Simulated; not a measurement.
# TePb: structure types compared, part 2 of 3

Which of 3 starting structures gives the lowest energy for TePb? Each is relaxed alike.

DFT PBE, scalar-relativistic, plane waves, PAW. The steps go on from the part before.

## (6) Full relaxation (candidate B)

input.yaml

```yaml
crystal:
  lattice:
    - [8.49990272, 0.0, 0.0]
    - [0.0, 4.64850416, 0.0]
    - [0.0, 0.0, 7.06836857]
  atoms:
    - { symbol: Te, position: [0.18988861, 0.75, 0.12008937] }
    - { symbol: Te, position: [0.68988861, 0.75, 0.37991063] }
    - { symbol: Te, position: [0.31011139, 0.25, 0.62008937] }
    - { symbol: Te, position: [0.81011139, 0.25, 0.87991063] }
    - { symbol: Pb, position: [0.04083178, 0.75, 0.72893453] }
    - { symbol: Pb, position: [0.54083178, 0.75, 0.77106547] }
    - { symbol: Pb, position: [0.45916822, 0.25, 0.22893453] }
    - { symbol: Pb, position: [0.95916822, 0.25, 0.27106547] }
basis:
  ecutwfc: 420
kpoints:
  mp_grid: { grid: [4, 6, 4] }
hamiltonian:
  xc: pbe
scf:
  occupations: { method: gaussian, width: 0.02 }
output:
  forces: true
  stress: true
  eigenvalues: true
relax:
  adjacent_minimum: "off"
  f_tol: 0.01
  max_steps: 80
  cell: { stress_tol: 0.05 }
```

Launch:

```bash
$ dft run input.yaml --threads 1 --pin off --max-ram 2560MiB --backend cpu --events-out ev --progress --plain --runs-dir out
```

The log of the run:

```text
Warning: RAYON_NUM_THREADS=1 ignored (pool sized by the plan → 1); use --threads N
Engine: dft, x86_64-unknown-linux-gnu
Pseudopotentials: kind: paw
Pseudopotential: Te, paw, valence charge 16, recommended cutoff 420 eV (normal), Te.paw
Pseudopotential: Pb, paw, valence charge 14, recommended cutoff 420 eV (normal), Pb.paw
Functional definition: PBE
  parameter kappa = 0.804
  parameter beta = 0.06672455060314922
  exchange = pbe_x(kappa = kappa, mu = beta*pi^2/3)
  correlation = pbe_c(beta = beta)
Crystal: 8 atoms, lattice volume = 279.284 Å³
Basis set: ecut = 420 eV, 5461 PW (Γ), exchange–correlation on 120×64×96 points (8 copies of the dense FFT grid, shifted against one another)
Bands: 72, of which v1, the nominal top of the filled ones, is band 60 counted from 1 (59 counted from 0)
Symmetry: 8 space group operations
Space group: Pnma (ITA 62), of the structure as read, at distance tolerance 6.5e-5 Å
k-points: 36 of 96
Non-local potential: Te, projectors of the file, l = 0: 2, l = 1: 2, l = 2: 2, l = 3: 2
Non-local potential: Pb, projectors of the file, l = 0: 2, l = 1: 2, l = 2: 2, l = 3: 2
PAW form: soft (Blöchl's): semilocal exchange-correlation on the pseudo side does not see the compensation charge
PAW one-centre angular grid: Te, 590 points (default); XC on 64 Gauss nodes
PAW one-centre angular grid: Pb, 590 points (default); XC on 64 Gauss nodes
Initial density: superposition of atomic densities (neutral atoms: chi_scale 0, normalization atom), corrected by the library's trained network
Initial wavefunctions: pseudopotential atomic-orbital guess
Functional: x = pbe(κ = 0.804, μ = 0.2195149727645171), c = pbe(β = 0.06672455060314922)
SCF iter   1: F=—  HF=-75548.277507 eV  |F-HF|=—  |Δ(HF+E_count)|=         —  Δρ=9.51e-4  dr2=1.75e-3  ethr=1.77e-3  ⟨swp⟩=7.2  Hψ=10369  notcnv=0  defer=2
preconditioner: auto → Resta (q_TF=auto, 2.370 Å⁻¹)  ε∞=3.1  [insulator: Δε(μ)=0.752 eV  Ē_g=13.818 eV  σ=0.020 eV  W_gap=1.00  n_scr=68 (ndim 8)  ℏωp=19.9 eV  f_vac=0.006  D(μ)=0.00/eV (n_scr^D=0)  ε∞_Penn≈3.1]
SCF iter   2: F=—  HF=-75548.272210 eV  |F-HF|=—  |Δ(HF+E_count)|=   5.30e-3  Δρ=6.07e-4  dr2=7.72e-4  ethr=1.45e-6  ⟨swp⟩=3.1  Hψ=5947  notcnv=0  defer=185
SCF iter   3: F=—  HF=-75548.272741 eV  |F-HF|=—  |Δ(HF+E_count)|=   5.31e-4  Δρ=2.14e-4  dr2=8.83e-5  ethr=6.43e-7  ⟨swp⟩=2.0  Hψ=3812  notcnv=0  defer=185
SCF iter   4: F=—  HF=-75548.272912 eV  |F-HF|=—  |Δ(HF+E_count)|=   1.71e-4  Δρ=7.46e-5  dr2=1.36e-5  ethr=7.36e-8  ⟨swp⟩=2.0  Hψ=3092  notcnv=0  defer=185
SCF iter   5: F=—  HF=-75548.272914 eV  |F-HF|=—  |Δ(HF+E_count)|=   2.19e-6  Δρ=3.96e-5  dr2=3.34e-6  ethr=1.13e-8  ⟨swp⟩=3.0  Hψ=3812  notcnv=0  defer=185
SCF iter   6: F=—  HF=-75548.272913 eV  |F-HF|=—  |Δ(HF+E_count)|=   1.52e-6  Δρ=1.23e-5  dr2=3.38e-7  ethr=2.78e-9  ⟨swp⟩=2.0  Hψ=4532  notcnv=0  defer=185
SCF iter   7: F=-75548.272913 eV  HF=-75548.272913 eV  |F-HF|=2.27e-9  |Δ(HF+E_count)|=   1.24e-7  Δρ=1.23e-6  dr2=4.06e-9  ethr=8.33e-11  ⟨swp⟩=10.9  Hψ=12906  notcnv=0
SCF 1 converged in 7 iterations: F = -75548.272913 eV  dr2 = 4.06e-9
relax step   1: F+E_penalty+E_count = -75548.27291265 eV  Δ(F+E_penalty+E_count) = +0.000e0 eV  max|allowed force component| = 8.622e-2 eV/Å  Δτ_max = 0.0000 Å  P = +0.640 GPa  Ω = 279.284 Å³  (7 SCF iters, dr2 threshold 1.00e-7 eV, accepted)
Crystal: 8 atoms, lattice volume = 285.381 Å³
Basis set: ecut = 420 eV, 5565 PW (Γ), exchange–correlation on 120×64×96 points (8 copies of the dense FFT grid, shifted against one another)
Initial density: handed on by an earlier stage of this run
Initial wavefunctions: those handed on with the density
iter 1 solved again at ethr=3.03e-6 eV; its pass at ethr=3.10e-3 eV (dr2=3.64e-3 eV) is discarded
SCF iter   1: F=—  HF=-75548.283066 eV  |F-HF|=—  |Δ(HF+E_count)|=         —  Δρ=8.59e-4  dr2=3.45e-3  ethr=3.03e-6  ⟨swp⟩=4.5  Hψ=13628  notcnv=0
preconditioner: auto → Resta (q_TF=auto, 2.361 Å⁻¹)  ε∞=3.0  [insulator: Δε(μ)=0.781 eV  Ē_g=13.751 eV  σ=0.020 eV  W_gap=1.00  n_scr=68 (ndim 8)  ℏωp=19.7 eV  f_vac=0.009  D(μ)=0.00/eV (n_scr^D=0)  ε∞_Penn≈3.0]
SCF iter   2: F=—  HF=-75548.282519 eV  |F-HF|=—  |Δ(HF+E_count)|=   5.47e-4  Δρ=4.46e-4  dr2=7.91e-4  ethr=2.87e-6  ⟨swp⟩=2.3  Hψ=4207  notcnv=0
SCF iter   3: F=—  HF=-75548.282519 eV  |F-HF|=—  |Δ(HF+E_count)|=   1.60e-7  Δρ=1.13e-4  dr2=4.86e-5  ethr=6.60e-7  ⟨swp⟩=2.1  Hψ=2972  notcnv=0
SCF iter   4: F=—  HF=-75548.282531 eV  |F-HF|=—  |Δ(HF+E_count)|=   1.24e-5  Δρ=2.48e-5  dr2=2.08e-6  ethr=4.05e-8  ⟨swp⟩=2.4  Hψ=3832  notcnv=0
SCF iter   5: F=-75548.282533 eV  HF=-75548.282533 eV  |F-HF|=1.31e-7  |Δ(HF+E_count)|=   1.72e-6  Δρ=6.27e-6  dr2=1.46e-7  ethr=6.67e-10  ⟨swp⟩=7.8  Hψ=11825  notcnv=0
SCF 2 converged in 5 iterations: F = -75548.282533 eV  dr2 = 1.46e-7
relax step   2: F+E_penalty+E_count = -75548.28253316 eV  Δ(F+E_penalty+E_count) = -9.621e-3 eV  max|allowed force component| = 4.417e-2 eV/Å  Δτ_max = 0.0245 Å  P = -0.263 GPa  Ω = 285.381 Å³  energy of the carried Pulay correction = -8.111e-4 eV  (5 SCF iters, dr2 threshold 8.00e-7 eV, accepted)
Crystal: 8 atoms, lattice volume = 284.852 Å³
Basis set: ecut = 420 eV, 5561 PW (Γ), exchange–correlation on 120×64×96 points (8 copies of the dense FFT grid, shifted against one another)
iter 1 solved again at ethr=8.60e-7 eV; its pass at ethr=3.10e-3 eV (dr2=1.03e-3 eV) is discarded
SCF iter   1: F=—  HF=-75548.287586 eV  |F-HF|=—  |Δ(HF+E_count)|=         —  Δρ=3.63e-4  dr2=6.40e-4  ethr=8.60e-7  ⟨swp⟩=3.2  Hψ=12047  notcnv=0
preconditioner: auto → Resta (q_TF=auto, 2.362 Å⁻¹)  ε∞=3.0  [insulator: Δε(μ)=0.780 eV  Ē_g=13.766 eV  σ=0.020 eV  W_gap=1.00  n_scr=68 (ndim 8)  ℏωp=19.7 eV  f_vac=0.008  D(μ)=0.00/eV (n_scr^D=0)  ε∞_Penn≈3.0]
SCF iter   2: F=—  HF=-75548.287468 eV  |F-HF|=—  |Δ(HF+E_count)|=   1.18e-4  Δρ=1.87e-4  dr2=1.40e-4  ethr=5.34e-7  ⟨swp⟩=2.8  Hψ=4493  notcnv=0
SCF iter   3: F=—  HF=-75548.287504 eV  |F-HF|=—  |Δ(HF+E_count)|=   3.64e-5  Δρ=5.33e-5  dr2=1.12e-5  ethr=1.17e-7  ⟨swp⟩=2.2  Hψ=3036  notcnv=0
SCF iter   4: F=-75548.287508 eV  HF=-75548.287508 eV  |F-HF|=1.81e-7  |Δ(HF+E_count)|=   3.56e-6  Δρ=1.05e-5  dr2=3.24e-7  ethr=3.92e-10  ⟨swp⟩=6.0  Hψ=13188  notcnv=0
SCF 3 converged in 4 iterations: F = -75548.287508 eV  dr2 = 3.24e-7
relax step   3: F+E_penalty+E_count = -75548.28750779 eV  Δ(F+E_penalty+E_count) = -4.975e-3 eV  max|allowed force component| = 1.724e-2 eV/Å  Δτ_max = 0.0132 Å  P = -0.069 GPa  Ω = 284.852 Å³  energy of the carried Pulay correction = -7.418e-4 eV  (4 SCF iters, dr2 threshold 4.70e-7 eV, accepted)
[... from here on, the SCF cycles and remarks between the steps are left out ...]
relax step   4: F+E_penalty+E_count = -75548.29919226 eV  Δ(F+E_penalty+E_count) = -1.168e-2 eV  max|allowed force component| = 8.559e-2 eV/Å  Δτ_max = 0.0710 Å  P = +0.211 GPa  Ω = 285.566 Å³  energy of the carried Pulay correction = -8.353e-4 eV  (6 SCF iters, dr2 threshold 8.35e-8 eV, accepted)
relax step   5: F+E_penalty+E_count = -75548.33042388 eV  Δ(F+E_penalty+E_count) = -3.123e-2 eV  max|allowed force component| = 2.145e-1 eV/Å  Δτ_max = 0.1712 Å  P = +0.457 GPa  Ω = 287.648 Å³  energy of the carried Pulay correction = -1.105e-3 eV  (6 SCF iters, dr2 threshold 8.00e-7 eV, accepted)
relax step   6: F+E_penalty+E_count = -75548.38992397 eV  Δ(F+E_penalty+E_count) = -5.950e-2 eV  max|allowed force component| = 1.984e-1 eV/Å  Δτ_max = 0.1909 Å  P = +0.230 GPa  Ω = 290.360 Å³  energy of the carried Pulay correction = -1.452e-3 eV  (6 SCF iters, dr2 threshold 8.00e-7 eV, accepted)
relax step   7: F+E_penalty+E_count = -75548.46298800 eV  Δ(F+E_penalty+E_count) = -7.306e-2 eV  max|allowed force component| = 9.059e-3 eV/Å  Δτ_max = 0.1268 Å  P = +0.079 GPa  Ω = 287.231 Å³  energy of the carried Pulay correction = -1.052e-3 eV  (6 SCF iters, dr2 threshold 8.00e-7 eV, accepted)
relax step   8: F+E_penalty+E_count = -75548.46399875 eV  Δ(F+E_penalty+E_count) = -1.011e-3 eV  max|allowed force component| = 2.262e-3 eV/Å  Δτ_max = 0.0205 Å  P = -0.041 GPa  Ω = 288.279 Å³  energy of the carried Pulay correction = -1.187e-3 eV  (6 SCF iters, dr2 threshold 5.33e-8 eV, accepted)
relax step   9: F+E_penalty+E_count = -75548.46412232 eV  Δ(F+E_penalty+E_count) = -1.236e-4 eV  max|allowed force component| = 6.152e-4 eV/Å  Δτ_max = 0.0051 Å  P = +0.028 GPa  Ω = 287.778 Å³  energy of the carried Pulay correction = -1.122e-3 eV  (5 SCF iters, dr2 threshold 9.60e-9 eV, accepted)
relax step  10: F+E_penalty+E_count = -75548.46682333 eV  Δ(F+E_penalty+E_count) = -2.701e-3 eV  max|allowed force component| = 6.117e-4 eV/Å  Δτ_max = 0.0000 Å  P = +0.043 GPa  Ω = 287.778 Å³  stress off target by 7.05e-2 GPa  SCF on the basis re-selected at this cell (its energy is not comparable with the rows above)  (6 SCF iters)
relax step  11: F+E_penalty+E_count = -75548.46687313 eV  Δ(F+E_penalty+E_count) = -4.981e-5 eV  max|allowed force component| = 5.784e-4 eV/Å  Δτ_max = 0.0025 Å  P = -0.000 GPa  Ω = 288.115 Å³  energy of the carried Pulay correction = -4.412e-5 eV  (5 SCF iters, dr2 threshold 1.24e-8 eV, accepted)
iter 1 solved again at ethr=1.60e-7 eV; its pass at ethr=3.10e-3 eV (dr2=1.92e-4 eV) is discarded
SCF iter   1: F=—  HF=-75548.466597 eV  |F-HF|=—  |Δ(HF+E_count)|=         —  Δρ=4.01e-5  dr2=1.02e-7  ethr=1.60e-7  ⟨swp⟩=3.8  Hψ=17465  notcnv=0
eigensolver tolerance schedule: the retry pair's looser diagonalisation over-reported the residual by 1882.48 of it (diagonalisation noise at 0.11 of the residual, at the tolerance the schedule requests for it); recorded, not acted on — ethr = c·dr2/N_el stays at c = 1.0e-1
SCF iter   2: F=—  HF=-75548.466879 eV  |F-HF|=—  |Δ(HF+E_count)|=   2.83e-4  Δρ=2.02e-5  dr2=2.53e-8  ethr=8.47e-11  ⟨swp⟩=3.4  Hψ=6713  notcnv=0
SCF iter   3: F=—  HF=-75548.466907 eV  |F-HF|=—  |Δ(HF+E_count)|=   2.74e-5  Δρ=2.76e-6  dr2=1.07e-9  ethr=2.11e-11  ⟨swp⟩=2.7  Hψ=4326  notcnv=0
SCF iter   4: F=—  HF=-75548.466907 eV  |F-HF|=—  |Δ(HF+E_count)|=   5.02e-7  Δρ=2.91e-7  dr2=1.41e-10  ethr=1.00e-12  ⟨swp⟩=2.3  Hψ=4666  notcnv=0
SCF iter   5: F=-75548.466907 eV  HF=-75548.466907 eV  |F-HF|=1.46e-11  |Δ(HF+E_count)|=  1.46e-10  Δρ=7.06e-8  dr2=1.01e-11  ethr=1.00e-12  ⟨swp⟩=5.6  Hψ=9355  notcnv=0
SCF 12 converged in 5 iterations: F = -75548.466907 eV  dr2 = 1.01e-11
relax step  12: F+E_penalty+E_count = -75548.46690724 eV  Δ(F+E_penalty+E_count) = -3.411e-5 eV  max|allowed force component| = 5.800e-4 eV/Å  Δτ_max = 0.0000 Å  P = -0.000 GPa  Ω = 288.115 Å³  stress off target by 3.57e-3 GPa  SCF on the basis re-selected at this cell (its energy is not comparable with the rows above)  (5 SCF iters)
basis re-selected at this cell: Δ(F+E_penalty+E_count) = -3.411e-5 eV, ΔP = +0.000 GPa vs the last step (what re-selecting the basis moved, of the pressure what is left beyond the Pulay correction that the steps carried, after the strain that the cell walked since its last selection, with what the two solves' SCF thresholds leave and, on support functions, any second-order correction that the steps lacked; it is no measure of the basis error at this ecutwfc). This SCF's stress stands 3.57e-3 GPa from its target on what of the cell is left free (relax.cell.stress_tol is 5.00e-2 GPa) and its largest allowed force component is 5.80e-4 eV/Å (relax.f_tol is 1.00e-2 eV/Å): within both
SCF converged after 5 iterations
Free energy (F): -75548.466907 eV
Harris-Foulkes:  -75548.466907 eV  (|F-HF|=1.46e-11)
Internal energy: -75548.466906 eV  (E = F + TS)
E sigma→0 (E₀):  -75548.466906 eV
Entropy (-TS):   -0.000002 eV (-0.000 meV/atom)
Fermi energy:    8.317053 eV
--- Per-component energies (eV) ---
  E_band       = -1363.141017
  E_kinetic    = 1867.709076
  E_local      = -9998.334633  (includes V_loc(G=0)·N_el)
  E_nonlocal   = 158.670256
  E_hartree    = 5200.508993
  E_xc         = -1379.871690
  E_vxc        = -945.057244  (∫ρ·V_xc dr)
  E_paw        = -60264.782385  (= ΣΔE_a)
  E_vpaw       = -2847.146080  (= ΣTr[D̂ρ^β])
  E_aug_tail   = -0.000614  (compensation charges beyond the density's cutoff)
  E_ewald      = -11132.365910
  E_smearing   = -0.000002  (= −TS)
  E_closure    = 0.000000  (closes the sum)
  Σ components = -75548.466907   (vs F -75548.466907, Δ=0.00e0)
--- Forces (eV/Å), atoms counted from 1 ---
  atom   1  Te     0.00017638    -0.00000000     0.00058002
  atom   2  Te     0.00017638     0.00000000    -0.00058002
  atom   3  Te    -0.00017638    -0.00000000     0.00058002
  atom   4  Te    -0.00017638     0.00000000    -0.00058002
  atom   5  Pb     0.00017679    -0.00000000    -0.00000227
  atom   6  Pb     0.00017679    -0.00000000     0.00000227
  atom   7  Pb    -0.00017679     0.00000000    -0.00000227
  atom   8  Pb    -0.00017679     0.00000000     0.00000227
  max |Σ_I F_I| component: 5.42e-20 eV/Å
--- Stress (GPa, compression-positive) ---
       -0.003573       0.000000      -0.000000
        0.000000       0.002697       0.000000
       -0.000000       0.000000      -0.000268
  P = ⅓ Tr σ = -0.0004 GPa (-0.004 kbar)
--- Band table (eV; the first three rows and the last of 36) ---
  k-point 0: bands = ["-28.2335", "-28.2333", "-28.2331", "-28.2331", "-28.2312", "-28.2310", "-28.2309", "-28.2307", "-28.2307", "-28.2307", "-28.2305", "-28.2304", "-28.2124", "-28.2124", "-28.2124", "-28.2124", "-28.2124", "-28.2124", "-28.2118", "-28.2118", "-8.9969", "-8.9802", "-8.9718", "-8.9632", "-8.9631", "-8.9593", "-8.9583", "-8.9512", "-8.9511", "-8.9483", "-8.9439", "-8.9437", "-8.9337", "-8.9315", "-8.9298", "-8.9214", "-8.9211", "-8.9210", "-8.9040", "-8.8908", "-3.8349", "-2.6300", "-2.5130", "-2.4204", "-0.6257", "-0.2861", "0.2896", "1.7756", "3.9440", "4.4580", "5.4427", "6.2963", "6.6658", "6.6717", "7.0439", "7.0523", "7.1920", "7.1935", "7.2383", "8.1456", "8.3620", "8.4656", "9.1762", "10.2287", "10.2456", "10.2494", "10.5868", "10.5906", "11.8443", "12.3937", "12.6038", "12.7370"]
  k-point 1: bands = ["-28.2334", "-28.2333", "-28.2332", "-28.2331", "-28.2311", "-28.2310", "-28.2309", "-28.2307", "-28.2307", "-28.2307", "-28.2305", "-28.2304", "-28.2124", "-28.2124", "-28.2124", "-28.2124", "-28.2123", "-28.2123", "-28.2119", "-28.2119", "-8.9918", "-8.9789", "-8.9727", "-8.9676", "-8.9613", "-8.9582", "-8.9578", "-8.9520", "-8.9485", "-8.9482", "-8.9453", "-8.9430", "-8.9360", "-8.9341", "-8.9287", "-8.9228", "-8.9213", "-8.9212", "-8.9022", "-8.8928", "-3.7228", "-2.9278", "-2.5632", "-2.2940", "-0.5230", "0.0445", "0.1103", "1.4788", "4.2365", "4.8782", "5.5653", "6.1425", "6.3576", "6.3731", "6.9283", "6.9371", "7.0899", "7.2324", "7.2429", "7.3356", "8.5973", "9.1320", "9.2983", "10.0392", "10.3278", "10.3901", "10.8238", "10.9279", "11.4351", "12.2385", "12.4698", "12.7924"]
  k-point 2: bands = ["-28.2333", "-28.2333", "-28.2332", "-28.2332", "-28.2310", "-28.2310", "-28.2309", "-28.2309", "-28.2307", "-28.2307", "-28.2304", "-28.2304", "-28.2124", "-28.2124", "-28.2124", "-28.2124", "-28.2121", "-28.2121", "-28.2121", "-28.2121", "-8.9801", "-8.9801", "-8.9749", "-8.9749", "-8.9587", "-8.9587", "-8.9547", "-8.9547", "-8.9473", "-8.9473", "-8.9421", "-8.9421", "-8.9396", "-8.9396", "-8.9258", "-8.9258", "-8.9215", "-8.9215", "-8.8976", "-8.8976", "-3.4007", "-3.4007", "-2.4045", "-2.4045", "-0.2415", "-0.2415", "0.7764", "0.7764", "5.0331", "5.0331", "5.8922", "5.8922", "5.9079", "5.9079", "6.7194", "6.7194", "7.1313", "7.1313", "7.1922", "7.1922", "8.9941", "8.9941", "9.6300", "9.6300", "10.7965", "10.7965", "10.8800", "10.8800", "11.7153", "11.7153", "12.5514", "12.5514"]
  k-point 35: bands = ["-28.2331", "-28.2331", "-28.2331", "-28.2331", "-28.2309", "-28.2309", "-28.2309", "-28.2309", "-28.2307", "-28.2307", "-28.2307", "-28.2307", "-28.2124", "-28.2124", "-28.2124", "-28.2124", "-28.2118", "-28.2118", "-28.2118", "-28.2118", "-8.9751", "-8.9751", "-8.9751", "-8.9751", "-8.9446", "-8.9446", "-8.9446", "-8.9446", "-8.9440", "-8.9440", "-8.9440", "-8.9440", "-8.9288", "-8.9288", "-8.9288", "-8.9288", "-8.9286", "-8.9286", "-8.9286", "-8.9286", "-2.4433", "-2.4433", "-2.4433", "-2.4433", "-0.1379", "-0.1379", "-0.1379", "-0.1379", "5.1692", "5.1692", "5.1692", "5.1692", "5.7809", "5.7809", "5.7809", "5.7809", "6.0245", "6.0245", "6.0245", "6.0245", "10.2413", "10.2413", "10.2413", "10.2413", "10.9786", "10.9786", "10.9786", "10.9786", "11.0086", "11.0086", "11.0086", "11.0086"]
--- Relaxed structure (10 steps of the walk, 10 accepted, 2 SCFs on fresh bases) ---
  F+E_penalty+E_count = -75548.46690724 eV   max|allowed force component| = 5.800e-4 eV/Å   (the final SCF, on the basis selected at the relaxed cell)
  cell:  # Å, volume = 288.1154 Å³
    - [7.964795008244231, 0.0, 0.0]
    - [0.0, 4.571212698673043, 0.0]
    - [0.0, 0.0, 7.913352058074413]
  atoms:
    - { symbol: Te, position: [0.24994776954595746, 0.7500000000000001, 0.08349053746024648] }
    - { symbol: Te, position: [0.7499477695459574, 0.7500000000000001, 0.41650946253975357] }
    - { symbol: Te, position: [0.25005223045404257, 0.25000000000000006, 0.5834905374602464] }
    - { symbol: Te, position: [0.7500522304540427, 0.25000000000000006, 0.9165094625397537] }
    - { symbol: Pb, position: [-4.739499543263166e-5, 0.7500000000000001, 0.7500239782225119] }
    - { symbol: Pb, position: [0.4999526050045675, 0.7500000000000001, 0.7499760217774882] }
    - { symbol: Pb, position: [0.5000473949954325, 0.25000000000000006, 0.25002397822251177] }
    - { symbol: Pb, position: [1.0000473949954325, 0.25000000000000006, 0.24997602177748826] }
```

Run time: 12 min. Hardware: 1 thread of AMD EPYC 7R43 (Zen 3), shared host; peak memory 0.87 GiB.

The steps of the relaxation:

```
step  E - E(step 1) (eV/cell)  largest force component (eV/Å)  pressure (GPa)  volume (Å³)
   1                   0.0000                          0.0862            0.64       279.28
   2                  -0.0096                          0.0442           -0.26       285.38
   3                  -0.0146                          0.0172           -0.07       284.85
   4                  -0.0263                          0.0856            0.21       285.57
   5                  -0.0575                          0.2145            0.46       287.65
   6                  -0.1170                          0.1984            0.23       290.36
   7                  -0.1901                          0.0091            0.08       287.23
   8                  -0.1911                          0.0023           -0.04       288.28
   9                  -0.1912                          0.0006            0.03       287.78
  10                  -0.1939                          0.0006            0.04       287.78
  11                  -0.1940                          0.0006            0.00       288.12
  12                  -0.1940                          0.0006            0.00       288.12
```

Step 1 is the start. Steps 10, 12 each repeat the geometry before them on a plane-wave basis chosen anew, so the energy can jump there without any move.

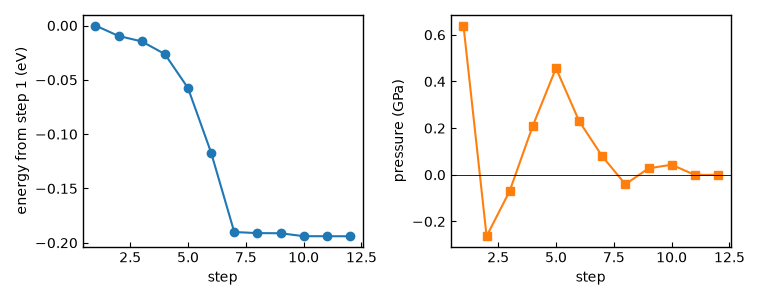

Energy and pressure along the relaxation.

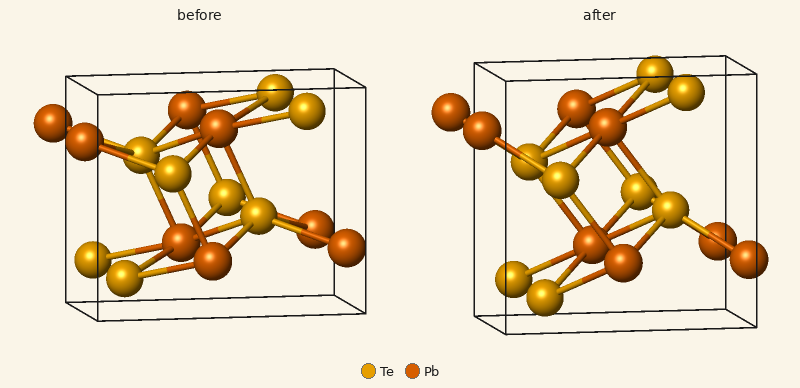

Before and after, at one scale.

|  | before | after | change |
| --- | --- | --- | --- |
| a (Å) | 8.500 | 7.965 | -6.3 % |
| b (Å) | 4.649 | 4.571 | -1.7 % |
| c (Å) | 7.068 | 7.913 | +12.0 % |
| volume (Å³/atom) | 34.91 | 36.01 | +3.2 % |
| shortest distance (Å) | 3.041 | 3.305 | +8.7 % |
| space group (0.01 Å) | Pnma | P6_3/mmc | changed |

The run keeps the 8 symmetry operations of the start, so it could not have lowered the symmetry.

[end of part 2 of 3]
